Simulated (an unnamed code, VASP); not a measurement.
# Cross-check of BiBrO between VASP and the unnamed code, part 2 of 2

One calculation is typed for both programs; each brings its own data sets and cutoff. How far apart do they land?

VASP 6.6.1 and the unnamed code.

So far: Set-up; VASP: band structure, HSE06.

The database entry behind the starting cell differs from later determinations by our own check (0.1 to 0.3 % short, probably kX units), so it need not match the best structure at ambient conditions.

### Step 3. The unnamed code: band structure, HSE06

Level of this step: the unnamed code beside VASP: Kohn-Sham DFT, plane waves, HSE06 (unnamed code).

The unnamed code runs on its default PAW (the set named soft_2) files.

The same cell, functional, mesh and smearing now go to the unnamed code, which takes its cutoff from its data sets.

Contents of input.yaml:

```yaml
crystal:
  lattice:
    - [3.916, 0.0, 0.0]
    - [0.0, 3.916, 0.0]
    - [0.0, 0.0, 8.077]
  atoms:
    - { symbol: Bi, position: [0.0, 0.5, 0.154] }
    - { symbol: Bi, position: [0.5, 0.0, 0.846] }
    - { symbol: Br, position: [0.0, 0.5, 0.653] }
    - { symbol: Br, position: [0.5, 0.0, 0.347] }
    - { symbol: O, position: [0.0, 0.0, 0.0] }
    - { symbol: O, position: [0.5, 0.5, 0.0] }
hamiltonian:
  xc: { exchange: pbe, correlation: pbe, exx: { coeff: 0.25, omega: 0.2 } }
  pseudopotentials: { kind: paw }
kpoints:
  mp_grid: { grid: [4, 4, 2] }
  band_path:
    path:
      - [0.0, 0.0, 0.0]
      - [0.0, 0.4, 0.0]
      - [0.3, 0.5, 0.0]
      - [0.3, 0.3, 0.0]
      - [0.0, 0.0, 0.1]
      - [0.0, 0.0, 0.5]
      - [0.0, 0.4, 0.5]
      - [0.3, 0.5, 0.5]
      - [0.3, 0.3, 0.5]
      - [0.0, 0.5, 0.1]
      - [0.5, 0.5, 0.0]
      - [0.5, 0.5, 0.5]
    npoints: 1
scf:
  occupations: { method: gaussian, width: 0.02 }
  n_extra_bands: 9
output:
  forces: true
  stress: true
  eigenvalues: true
```

Command:

```console
> dft run input.yaml --threads 4 --pin off --max-ram 9216MiB --backend cpu --events-out ev --progress --plain --runs-dir out
```

Numbers of over 12 decimals in the logs are rounded to 6 here.

What it wrote:

```text
Warning: output.stress: scf.convergence.dr2_threshold = 1e-7 eV (the SCF's general default) is looser than the 6e-10 eV advised for a printed stress (1e-10 eV for each atom of the cell: 6). What an SCF threshold leaves in a stress goes as its square root, and in the free energy as the threshold itself, and one threshold admits the most on a small cell: [figures from the program's tests cut] Set scf.convergence.dr2_threshold to 6e-10 eV or tighter. The threshold is an SCF's pass mark: one that does not reach it within its budget of iterations ends unconverged, or closes short of it on a stop that the run arms, and scf.convergence.dr2_threshold's page says what that costs each kind of run
Warning: output.stress: scf.exx.energy_threshold = 1e-6 eV is looser than the 6e-8 eV advised for a stress under a hybrid functional (1e-8 eV for each atom of the cell: 6). Every SCF of the exchange loop can meet its threshold on dr2 while the loop round them stops early: no threshold on dr2 bounds what that leaves in the stress. Set scf.exx.energy_threshold to 6e-8 eV or tighter. The threshold is the loop's pass mark: a loop that does not reach it within its budget of cycles ends unconverged, and scf.exx.energy_threshold's page has the law
scf.n_extra_bands = 9 over 28 filled bands (N_el = 56.0): the run solves 37 bands
Engine: dft, aarch64-unknown-linux-gnu
Pseudopotentials: kind: paw
Pseudopotential: Bi, paw, valence charge 15, recommended cutoff 420 eV (normal), Bi.paw
Pseudopotential: Br, paw, valence charge 7, recommended cutoff 420 eV (normal), Br.paw
Pseudopotential: O, paw, valence charge 6, recommended cutoff 420 eV (normal), O.paw
Functional definition: unnamed
  parameter a_1 = 0.25
  parameter omega_1 = 0.2/angstrom
  exchange = pbe_x + (-a_1)*pbe_x_sr(omega_1) + a_1*exact_x_sr(omega_1)
  correlation = pbe_c
Crystal: 6 atoms, lattice volume = 123.861 Å³
Basis set: ecut = 420 eV, 2419 PW (Γ), exchange–correlation on 54×54×108 points (8 copies of the dense FFT grid, shifted against one another)
Bands: 37, of which v1, the nominal top of the filled ones, is band 28 counted from 1 (27 counted from 0)
Symmetry: 16 space group operations
Space group: P4/nmm (ITA 129), of the structure as read, at distance tolerance 5.0e-5 Å
k-points: 12 of 32
Non-local potential: Bi, projectors of the file, l = 0: 2, l = 1: 2, l = 2: 2, l = 3: 2
Non-local potential: Br, projectors of the file, l = 0: 2, l = 1: 2, l = 2: 2
Non-local potential: O, projectors of the file, l = 0: 2, l = 1: 2, l = 2: 1
PAW form: soft (Blöchl's): semilocal exchange-correlation on the pseudo side does not see the compensation charge
PAW frozen core: Bi, regenerated for the run's functional, and the local potential with it (the file was generated under x = pbe(κ = 0.804, μ = 0.219515), c = pbe(β = 0.066725))
PAW frozen core: Br, regenerated for the run's functional, and the local potential with it (the file was generated under x = pbe(κ = 0.804, μ = 0.219515), c = pbe(β = 0.066725))
PAW frozen core: O, regenerated for the run's functional, and the local potential with it (the file was generated under x = pbe(κ = 0.804, μ = 0.219515), c = pbe(β = 0.066725))
PAW one-centre angular grid: Bi, 590 points (default); XC on 64 Gauss nodes
PAW one-centre angular grid: Br, 110 points (default); XC on 64 Gauss nodes
PAW one-centre angular grid: O, 110 points (default); XC on 96 Gauss nodes
Initial density: superposition of atomic densities (neutral atoms: chi_scale 0, normalization atom), corrected by the library's trained network
Initial wavefunctions: pseudopotential atomic-orbital guess
Functional: x = pbe(κ = 0.804, μ = 0.219515), c = pbe(β = 0.066725), warm-up for x = pbe(κ = 0.804, μ = 0.219515) + 0.25 (exact − pbe) at short range (hse, ω = 0.2 Å⁻¹), c = pbe(β = 0.066725)
SCF iter   1: F=—  HF=-31495.987848 eV  |F-HF|=—  |Δ(HF+E_count)|=         —  Δρ=2.02e-3  dr2=9.37e-3  ethr=1.77e-3  ⟨swp⟩=14.4  Hψ=2115  notcnv=0
preconditioner: auto → none  [insulator: Δε(μ)=2.254 eV  Ē_g=17.935 eV  σ=0.020 eV  W_gap=1.00  n_scr=30 (ndim 8)  ℏωp=25.0 eV  f_vac=0.002  D(μ)=0.00/eV (n_scr^D=0)]
SCF iter   2: F=—  HF=-31495.989906 eV  |F-HF|=—  |Δ(HF+E_count)|=   2.06e-3  Δρ=8.74e-4  dr2=1.13e-3  ethr=1.67e-5  ⟨swp⟩=6.4  Hψ=1412  notcnv=0  defer=7
SCF iter   3: F=-31495.990089 eV  HF=-31495.990158 eV  |F-HF|=6.84e-5  |Δ(HF+E_count)|=   2.52e-4  Δρ=2.09e-4  dr2=1.17e-4  ethr=2.02e-6  ⟨swp⟩=3.3  Hψ=988  notcnv=0  defer=2
SCF 1 stopped early in 3 iterations: F = -31495.990089 eV  dr2 = 1.17e-4
  greatest PAW one-centre occupation: 0.991 electrons in one spin orbital (limit 2), on the Bi atom at site 1 (counted from 0), in its partial waves of l = 2
Initial density: handed on by an earlier stage of this run
Initial wavefunctions: those handed on with the density
Functional: x = pbe(κ = 0.804, μ = 0.219515) + 0.25 (exact − pbe) at short range (hse, ω = 0.2 Å⁻¹), c = pbe(β = 0.066725)
Exchange kernel: α = 0.2500, screened, ω = 0.2000 Å⁻¹, Wigner–Seitz truncation, v(0) = 1112.1617 eV·Å³, q-mesh 4×4×2, nearest image of the exchange supercell L = 15.66 Å, pair-density grid 24×24×40, without the augmentation charges, whose exchange is taken in its separable form by FFT convolution over the k-point mesh (sized by the pseudopotential files, 27×27×54 at the most), smooth part of the exact exchange by density-matrix convolution
Frozen-core exchange: fock
SCF iter   1: F=—  HF=-31506.458105 eV  |F-HF|=—  |Δ(HF+E_count)|=         —  Δρ=7.29e-3  dr2=7.33e-2  ethr=2.08e-6  ⟨swp⟩=8.3  Hψ=2225  notcnv=0
preconditioner: auto → none  [insulator: Δε(μ)=3.250 eV  Ē_g=20.049 eV  σ=0.020 eV  W_gap=1.00  n_scr=30 (ndim 8)  ℏωp=25.0 eV  f_vac=0.003  D(μ)=0.00/eV (n_scr^D=0)]
SCF iter   2: F=—  HF=-31506.438475 eV  |F-HF|=—  |Δ(HF+E_count)|=   1.96e-2  Δρ=4.98e-3  dr2=2.20e-2  ethr=2.08e-6  ⟨swp⟩=4.6  Hψ=1609  notcnv=0
SCF iter   3: F=—  HF=-31506.435663 eV  |F-HF|=—  |Δ(HF+E_count)|=   2.81e-3  Δρ=2.13e-3  dr2=1.29e-2  ethr=2.08e-6  ⟨swp⟩=4.2  Hψ=1473  notcnv=0
SCF iter   4: F=—  HF=-31506.453343 eV  |F-HF|=—  |Δ(HF+E_count)|=   1.77e-2  Δρ=1.33e-3  dr2=3.15e-3  ethr=2.08e-6  ⟨swp⟩=4.2  Hψ=1612  notcnv=0
iter 5 solved again at ethr=1.29e-7 eV; its pass at ethr=2.08e-6 eV (dr2=7.20e-5 eV) is discarded
SCF iter   5: F=—  HF=-31506.452519 eV  |F-HF|=—  |Δ(HF+E_count)|=   8.24e-4  Δρ=2.17e-4  dr2=1.39e-4  ethr=1.29e-7  ⟨swp⟩=3.0  Hψ=1989  notcnv=0
SCF iter   6: F=—  HF=-31506.453023 eV  |F-HF|=—  |Δ(HF+E_count)|=   5.03e-4  Δρ=4.17e-4  dr2=2.82e-4  ethr=1.29e-7  ⟨swp⟩=4.2  Hψ=1227  notcnv=0
SCF iter   7: F=-31506.452969 eV  HF=-31506.452969 eV  |F-HF|=1.64e-7  |Δ(HF+E_count)|=   5.31e-5  Δρ=5.47e-5  dr2=3.18e-6  ethr=1.29e-7  ⟨swp⟩=3.2  Hψ=936  notcnv=0
SCF 2 stopped early in 7 iterations: F = -31506.452969 eV  dr2 = 3.18e-6
  Residual-converged pass: ⟨swp⟩=5.0  Hψ=1485  notcnv=0  max |occ|·‖R‖ = 6.3e-6 eV (tolerance 6.7e-6 eV)  dr2=3.06e-6  dr2_onsite=4.68e-7  max |Δocc| = 0.0e0
hybrid outer 1: dexx = +2.166e-2 eV, tail = 7.26e-5 eV
Exchange kernel: α = 0.2500, screened, ω = 0.2000 Å⁻¹, Wigner–Seitz truncation, v(0) = 1112.1617 eV·Å³, q-mesh 4×4×2, nearest image of the exchange supercell L = 15.66 Å, pair-density grid 24×24×40, without the augmentation charges, whose exchange is taken in its separable form by FFT convolution over the k-point mesh (sized by the pseudopotential files, 27×27×54 at the most), smooth part of the exact exchange by density-matrix convolution
Frozen-core exchange: fock
SCF iter   1: F=—  HF=-31506.452829 eV  |F-HF|=—  |Δ(HF+E_count)|=         —  Δρ=9.81e-5  dr2=1.90e-5  ethr=6.48e-7  ⟨swp⟩=4.6  Hψ=999  notcnv=0
preconditioner: auto → none  [insulator: Δε(μ)=3.211 eV  Ē_g=20.075 eV  σ=0.020 eV  W_gap=1.00  n_scr=30 (ndim 8)  ℏωp=25.0 eV  f_vac=0.004  D(μ)=0.00/eV (n_scr^D=0)]
SCF iter   2: F=—  HF=-31506.452827 eV  |F-HF|=—  |Δ(HF+E_count)|=   1.90e-6  Δρ=2.12e-5  dr2=4.37e-7  ethr=3.14e-8  ⟨swp⟩=3.3  Hψ=942  notcnv=0
SCF iter   3: F=—  HF=-31506.452828 eV  |F-HF|=—  |Δ(HF+E_count)|=   9.50e-7  Δρ=1.04e-5  dr2=1.67e-7  ethr=5.17e-10  ⟨swp⟩=4.5  Hψ=1342  notcnv=0  defer=1
SCF iter   4: F=—  HF=-31506.452828 eV  |F-HF|=—  |Δ(HF+E_count)|=   2.42e-8  Δρ=1.61e-6  dr2=6.24e-9  ethr=2.64e-10  ⟨swp⟩=2.7  Hψ=846  notcnv=0
SCF iter   5: F=-31506.452828 eV  HF=-31506.452828 eV  |F-HF|=5.34e-9  |Δ(HF+E_count)|=   2.12e-8  Δρ=1.59e-6  dr2=5.93e-9  ethr=5.05e-12  ⟨swp⟩=4.4  Hψ=1502  notcnv=0  defer=2
SCF 3 converged in 5 iterations: F = -31506.452828 eV  dr2 = 5.93e-9
  Residual-converged pass: ⟨swp⟩=3.1  Hψ=972  notcnv=0  max |occ|·‖R‖ = 7.1e-7 eV (tolerance 7.7e-7 eV)  dr2=5.93e-9  dr2_onsite=3.46e-10  max |Δocc| = 0.0e0
hybrid outer 2: dexx = +1.005e-6 eV, tail = 3.42e-8 eV, Δε = 3.28e-3 eV (about 8.55e-5 eV left of the loop's levels), ΔF = 8.82e-3 eV/Å (tail 8.90e-4)
NSCF: frozen V_eff on 12 k-points
hybrid SCF converged: 2 outer / 12 inner (+3 warm-up), last move |dexx| = 1.00e-6 eV, tail = 3.42e-8 eV
Stability not checked: this state was not tested for a lower state beside it, because the functional holds exact exchange (a hybrid, or Hartree-Fock), whose exchange loop this test does not read (fock_operator; see scf.lower_state_search)
Free energy (F): -31506.452828 eV
Frozen-core exchange: fock
Harris-Foulkes:  -31506.452828 eV  (|F-HF|=5.34e-9)
Internal energy: -31506.452828 eV  (E = F + TS)
E sigma→0 (E₀):  -31506.452828 eV
Fermi energy:    8.415455 eV
--- Per-component energies (eV) ---
  E_band       = -319.648624
  E_kinetic    = 1218.561289
  E_local      = -5439.153965  (includes V_loc(G=0)·N_el)
  E_nonlocal   = 1366.535722
  E_hartree    = 1994.141902
  E_xc         = -778.904290
  E_vxc        = -547.941099  (∫ρ·V_xc dr)
  E_exx        = -135.870200  (= α·E_x^exact, valence–valence)
  E_paw        = -26214.862102  (= ΣΔE_a)
  E_vpaw       = -634.201658  (= ΣTr[D̂ρ^β])
  E_aug_tail   = 0.004008  (compensation charges beyond the density's cutoff)
  E_ewald      = -3516.430001
  E_core_change = -0.475191  (= ΣΔE_core)
  E_smearing   = -0.000000  (= −TS)
  E_closure    = -0.000000  (closes the sum)
  Σ components = -31506.452828   (vs F -31506.452828, Δ=0.00e0)
--- Forces (eV/Å), atoms counted from 1 ---
  atom   1  Bi    -0.00000000     0.00000000    -0.12813760
  atom   2  Bi     0.00000000     0.00000000     0.12813760
  atom   3  Br     0.00000000     0.00000000     0.15157586
  atom   4  Br    -0.00000000     0.00000000    -0.15157586
  atom   5  O     -0.00000000     0.00000000    -0.00000000
  atom   6  O      0.00000000     0.00000000     0.00000000
  max |Σ_I F_I| component: 2.78e-17 eV/Å
--- Stress (GPa, compression-positive) ---
        0.440999       0.000000       0.000000
        0.000000       0.440999       0.000000
        0.000000       0.000000       0.811319
  P = ⅓ Tr σ = 0.5644 GPa (5.644 kbar)
--- Band table (eV; the first three rows and the last of 12) ---
  k-point 0: bands = [... 24 lower, 5.7068, 6.0177, 6.0177, 6.2160, 10.2612, 11.1852, 12.9692, 12.9692, ... 5 higher]
  k-point 1: bands = [... 24 lower, 5.7488, 6.3279, 6.3279, 6.7229, 10.0207, 10.4517, 12.7923, 12.7923, ... 5 higher]
  k-point 2: bands = [... 24 lower, 6.1787, 6.3602, 6.4379, 6.7517, 11.9036, 12.1922, 12.2017, 12.7125, ... 5 higher]
  k-point 11: bands = [... 24 lower, 5.4954, 5.4954, 5.6170, 5.6170, 11.9526, 11.9526, 13.4469, 13.4469, ... 5 higher]
```

Elapsed: 1.8 min, on 4 threads of Arm Neoverse N1, shared host; peak memory 1.6 GiB.

In the SCF lines HF is the Harris–Foulkes energy and dr2 the Hartree energy of the density residual, in eV; the loop may stop once dr2 is under the threshold and the program's other checks hold. Hψ counts applications of the Hamiltonian.

### Step 4. Side by side

Known differences besides the PAW data sets themselves: exact exchange at q = 0 is treated differently, which shows on coarse meshes; VASP keeps PBE cores, the unnamed code makes them for the functional; the cutoff is 420 eV in the unnamed code and 520 eV in VASP; VASP takes a coarser grid for exact exchange (PRECFOCK = Fast). Total energies have different zeros and are not compared.

Both answers:

```
                     quantity  unnamed  VASP  difference
gap over the path points (eV)   3.054  3.062      -0.009
```

Forces (eV/Å; atoms numbered as in POSCAR):

```
atom       unnamed x, y, z          VASP x, y, z
 Bi1  0.000, 0.000, -0.128  0.000, 0.000, -0.061
 Bi2   0.000, 0.000, 0.128   0.000, 0.000, 0.061
 Br3   0.000, 0.000, 0.152   0.000, 0.000, 0.152
 Br4  0.000, 0.000, -0.152  0.000, 0.000, -0.152
  O5   0.000, 0.000, 0.000   0.000, 0.000, 0.000
  O6   0.000, 0.000, 0.000   0.000, 0.000, 0.000
```

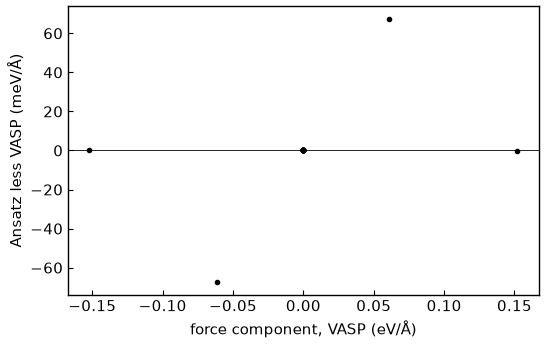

Difference of the force components against their size.

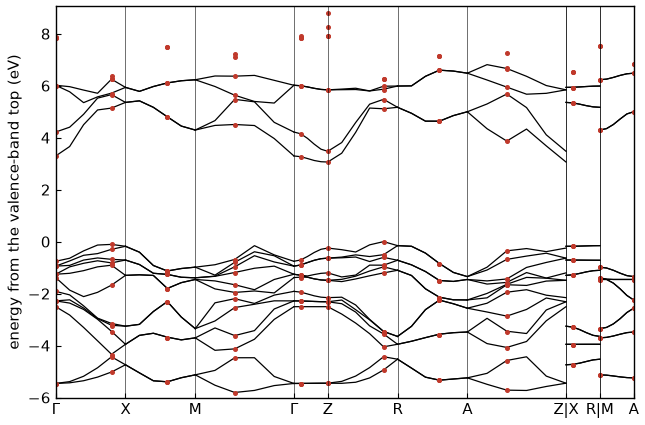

Bands from VASP (lines) and levels from the unnamed code (dots). Dots without a line are higher empty bands that the VASP plot leaves out.

Levels at points of the path, from each program's valence-band top (eV; 4 filled, then empty):

```
k (reciprocal lattice)                                 unnamed                                    VASP
     0.000 0.000 0.000  -1.26 -0.95 -0.95 -0.75 3.29 4.22 6.00  -1.26 -0.94 -0.94 -0.76 3.30 4.22 6.02
     0.000 0.400 0.000  -0.82 -0.68 -0.30 -0.11 5.13 5.64 5.70  -0.82 -0.68 -0.30 -0.11 5.14 5.66 5.71
     0.300 0.500 0.000  -1.26 -1.26 -1.14 -1.14 4.79 4.79 6.10  -1.26 -1.26 -1.13 -1.13 4.80 4.80 6.11
     0.300 0.300 0.000  -1.20 -0.97 -0.80 -0.69 4.50 5.46 5.63  -1.19 -0.97 -0.80 -0.69 4.51 5.47 5.63
     0.000 0.000 0.100  -1.30 -0.90 -0.90 -0.70 3.27 4.15 5.99  -1.29 -0.90 -0.90 -0.70 3.27 4.15 6.00
     0.000 0.000 0.500  -1.22 -0.64 -0.64 -0.24 3.05 3.48 5.83  -1.20 -0.64 -0.64 -0.25 3.06 3.48 5.84
     0.000 0.400 0.500   -0.91 -0.61 -0.51 0.00 5.10 5.47 5.85   -0.91 -0.61 -0.50 0.00 5.11 5.48 5.87
     0.300 0.500 0.500  -1.50 -1.50 -0.85 -0.85 4.62 4.62 6.59  -1.50 -1.50 -0.84 -0.84 4.63 4.63 6.60
     0.300 0.300 0.500  -1.58 -1.44 -0.69 -0.36 3.86 5.68 5.93  -1.57 -1.44 -0.68 -0.35 3.87 5.68 5.95
     0.000 0.500 0.100  -0.71 -0.71 -0.18 -0.18 5.33 5.33 5.92  -0.71 -0.71 -0.18 -0.18 5.34 5.34 5.94
```

The forces differ by 22 meV/Å r.m.s., which is 41.0 % of the r.m.s. force of 0.05 eV/Å (both taken over all components). Among the levels compared (up to four filled and three empty ones at each point), filled levels agree within 15 meV and empty ones within 19 meV.

### Step 5. Looking for the cause

The difference is large enough to ask for its cause, so further runs change the set-up of one program at a time, as the table lists.

```
                               run  r.m.s. force difference (meV/Å)
                          as above                               22
cores kept as stored, as VASP does                               21
```

The further unnamed-code run took 1.7 min on 4 threads of Arm Neoverse N1, shared host.

### Step 6. Outcome

```yaml
r_m_s_force_difference_band_structure_hse06: 22 meV/Å
```

The r.m.s. force difference is 22 meV/Å (band structure, HSE06), beyond the 12 meV/Å picked in this series as the mark of a large difference. For band structure, HSE06: no further run halves the r.m.s. force difference; only the unnamed code's side was varied. 2 further runs on this material are not shown. Differences of this kind measure data sets and numerical settings, not the functional's error against experiment.

[Lines on the potential files, build, host, timing and source positions are cut from VASP's logs without a mark.]

[Logs are printed without paths, hosts, clocks, repeated set-up lines and the standing remarks that a program may print on its own settings, such as how far it seeks lower states.]

[Hosts, paths, dates, database ids (printed as entryN), source tags and the programs' standing remarks are cut or masked in the printed files.]
